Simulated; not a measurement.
# C₃H₃F₃: single points with varied inputs, part 2 of 2

Gaussian basis; the settings change from run to run.

## Step 9: wB97X-V/6-31G*

Options: unrestricted orbitals, atoms shaken by 0.03 Å, a grid of angular degree 23, finite nuclei, relativity set to none, the search for lower states set to off.

in.yaml

```yaml
crystal:
  periodic: [false, false, false]
  atoms:
    - {symbol: F, position_ang: [1.473095, -2.091513, -0.078974]}
    - {symbol: C, position_ang: [1.049652, -0.850710, 0.080166]}
    - {symbol: C, position_ang: [-0.166675, -0.557892, -0.117426]}
    - {symbol: C, position_ang: [-0.746737, 0.869704, 0.018756]}
    - {symbol: F, position_ang: [-1.302142, 1.246682, -1.117168]}
    - {symbol: F, position_ang: [0.277267, 1.693996, 0.334092]}
    - {symbol: H, position_ang: [1.869728, -0.175043, 0.397538]}
    - {symbol: H, position_ang: [-0.901706, -1.300212, -0.450737]}
    - {symbol: H, position_ang: [-1.484212, 0.909556, 0.814819]}
basis:
  gaussian: {orbitals: "6-31G*", final_grid: {core_spheres: 8, valence_spheres: 7, degree: 23}, nuclear_model: gaussian}
magnetization: {spin_polarized: true, initial_magnetization: 0}
hamiltonian: {xc: {name: wB97X-V}, pseudopotentials: {relativity: none}}
scf: {lower_state_search: off}
```

The run is started by

```console
dft run in.yaml --threads 4 --pin off --events-out ev --progress --plain --max-ram 10444MiB
```

Output:

```text
Functional definition: wB97X-V
  name "wB97X-V"
  cite "Mardirossian & Head-Gordon, Phys. Chem. Chem. Phys. 16, 9904 (2014) doi:10.1039/C3CP54374A"
  cite "Becke, J. Chem. Phys. 107, 8554 (1997) doi:10.1063/1.475007"
  cite "Vydrov & Van Voorhis, J. Chem. Phys. 133, 244103 (2010) doi:10.1063/1.3521275"
  parameter omega = 0.3/bohr
  parameter cx = 0.167
  parameter cx1 = 0.603
  parameter cx2 = 1.194
  parameter css0 = 0.556
  parameter css1 = -0.257
  parameter cos0 = 1.219
  parameter cos1 = -1.850
  parameter b = 6.0
  parameter c = 0.01
  exchange = spin_sum(e_x_unif_sr(omega)*poly(b97_u_x, 1 - cx, cx1, cx2)) + cx*exact_x_sr(omega) + exact_x_lr(omega)
  correlation = spin_sum(e_c_pw_same_spin*poly(b97_u_same, css0, css1))
      + integral(e_c_pw_opposite_spin*poly(b97_u_opposite, cos0, cos1)) + vv10(b, c)
these checks for a lower state are left out or cut short: stability, starts, cluster_reference, orbital_swaps, neighbouring_geometries, increment
907 factors; integrals over basis functions are off by at most 1.2e-3 eV
195 factors; integrals over basis functions are off by at most 3.3e-6 eV
mean field evaluation 1: about -11302.5331 eV, gradient 2.7e1 eV
mean field evaluation 2: about -11303.5743 eV, gradient 2.3e1 eV
mean field evaluation 4: about -11305.1187 eV, gradient 1.0e0 eV
mean field evaluation 8: about -11305.3172 eV, gradient 7.2e-2 eV
mean field evaluation 16: about -11305.3173 eV, gradient 4.0e-5 eV
mean field -11305.31725208 eV, -415.4627459948 hartree, gradient 3.2e-6 eV, S^2 0.000000; 0 other end points of the search recorded, 0 dependent functions left out
reference -11305.31725144 eV, -415.4627459712 hartree; 24, 24 occupied and 72, 72 virtual orbitals, 907 factors
Total energy: -11305.31725144 eV, -415.4627459712 hartree
Checks for a lower state left out: stability, starts, cluster_reference, orbital_swaps, neighbouring_geometries, increment
```

Run time: 1.2 s. Hardware: 4 threads of Arm Neoverse V2, shared host.

⟨S²⟩ 0.000.

## Step 10: CCSD/aug-cc-pVDZ

Options: density fitting with cc-pVTZ-jkfit, relativity set to none, correlated electrons set to all.

in.yaml

```yaml
crystal:
  periodic: [false, false, false]
  atoms:
    - {symbol: F, position_ang: [1.506137, -2.081453, -0.055177]}
    - {symbol: C, position_ang: [1.060764, -0.836903, 0.088876]}
    - {symbol: C, position_ang: [-0.203670, -0.525389, -0.119383]}
    - {symbol: C, position_ang: [-0.714306, 0.860383, 0.042862]}
    - {symbol: F, position_ang: [-1.284969, 1.284949, -1.117992]}
    - {symbol: F, position_ang: [0.285956, 1.726949, 0.342710]}
    - {symbol: H, position_ang: [1.835844, -0.142428, 0.388604]}
    - {symbol: H, position_ang: [-0.921615, -1.281739, -0.413504]}
    - {symbol: H, position_ang: [-1.475642, 0.949332, 0.826005]}
basis:
  gaussian: {orbitals: aug-cc-pVDZ, fitting: {mean_field: cc-pVTZ-jkfit}}
hamiltonian: {xc: {name: HF}, pseudopotentials: {relativity: none}}
correlation: {method: ccsd, electrons: all}
```

Launched as before.

Output:

```text
Functional definition: HF
  name "HF"
  cite "Fock, Z. Phys. 61, 126 (1930) doi:10.1007/BF01340294"
  parent pbe
  exchange = exact_x
  correlation = 0
564 factors; integrals over basis functions are off by at most 2.4e-1 eV
mean field evaluation 1: about -11253.7501 eV, gradient 3.7e1 eV
mean field evaluation 2: about -11256.4290 eV, gradient 1.8e1 eV
mean field evaluation 4: about -11256.9949 eV, gradient 1.0e0 eV
mean field evaluation 8: about -11256.9984 eV, gradient 1.1e-6 eV
mean field -11256.99844018 eV, -413.6870624089 hartree, gradient 1.1e-6 eV, S^2 0.000000; 0 other end points of the search recorded, 0 dependent functions left out
reference -11256.99844018 eV, -413.6870624089 hartree; 24, 24 occupied and 141, 141 virtual orbitals, 564 factors
second order -27.98810721 eV of doubles, -0.00000000 eV of singles
cycle   1  -27.99018281 eV  change   -2.1e-3 eV  update   1.2e-1
cycle   2  -28.63096395 eV  change   -6.4e-1 eV  update   3.7e-2
cycle   3  -28.80127976 eV  change   -1.7e-1 eV  update   1.9e-2
cycle   4  -28.79509750 eV  change    6.2e-3 eV  update   4.2e-3
cycle   5  -28.79093264 eV  change    4.2e-3 eV  update   1.8e-3
cycle   6  -28.79233865 eV  change   -1.4e-3 eV  update   4.9e-4
cycle   7  -28.79239513 eV  change   -5.6e-5 eV  update   1.6e-4
cycle   8  -28.79226371 eV  change    1.3e-4 eV  update   5.2e-5
cycle   9  -28.79225996 eV  change    3.8e-6 eV  update   1.8e-5
Total energy: -11285.79070013 eV, -414.7451584462 hartree
```

Run time: 19 s. Hardware: 4 threads of Arm Neoverse V2, shared host; peak memory 1.8 GiB.

T1 0.012.

## Step 11: All runs side by side

```csv
level,charge,multiplicity,geometry,functions,energy (eV),time
HF/cc-pVTZ-DK,0,1,relaxed,222,-11268.119,1.7 s
B2PLYP/6-31++G**,1,2,shaken,132,-11289.796,8 s
LC-wPBE/6-31G*,0,1,relaxed,96,-11302.626,0.7 s
HF/aug-cc-pVTZ,0,1,relaxed,345,-11260.038,30 s
revPBE0/x2c-TZVPPall,0,1,relaxed,228,-11317.451,12 s
wB97X-V/6-31G*,0,1,relaxed,96,-11305.566,18 s
PBE-QIDH/def2-TZVPP,0,3,relaxed,228,-11296.907,11 s
wB97X-V/6-31G*,0,1,shaken,96,-11305.317,1.2 s
CCSD/aug-cc-pVDZ,0,1,relaxed,165,-11285.791,19 s
```

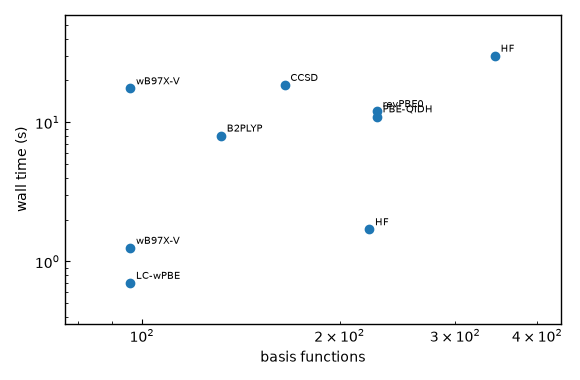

Wall time against the number of basis functions (shared host).

## Step 12: What came out

What follows sums up all 2 parts.

| quantity | value |
| --- | --- |
| runs | 9 |
| quickest | LC-wPBE/6-31G*, 0.7 s |
| slowest | HF/aug-cc-pVTZ, 30 s |
| spread of total energies, same state and geometry | 57.4 eV |
| dipole, same state and geometry | 1.29 to 1.61 D |

What this shows: HF/aug-cc-pVTZ took 43 times as long as LC-wPBE/6-31G*. The jobs differ in tasks and options as well as level. Total energies at one charge and spin differ by 57 eV between levels, so only differences within one level mean anything. At the PBE0-D4/def2-TZVP geometry and in the same state, runs without warnings or point charges leave forces up to 1.06 eV/Å (HF/cc-pVTZ-DK). At that geometry and state the dipole changes by 25 % between the lowest and highest value.
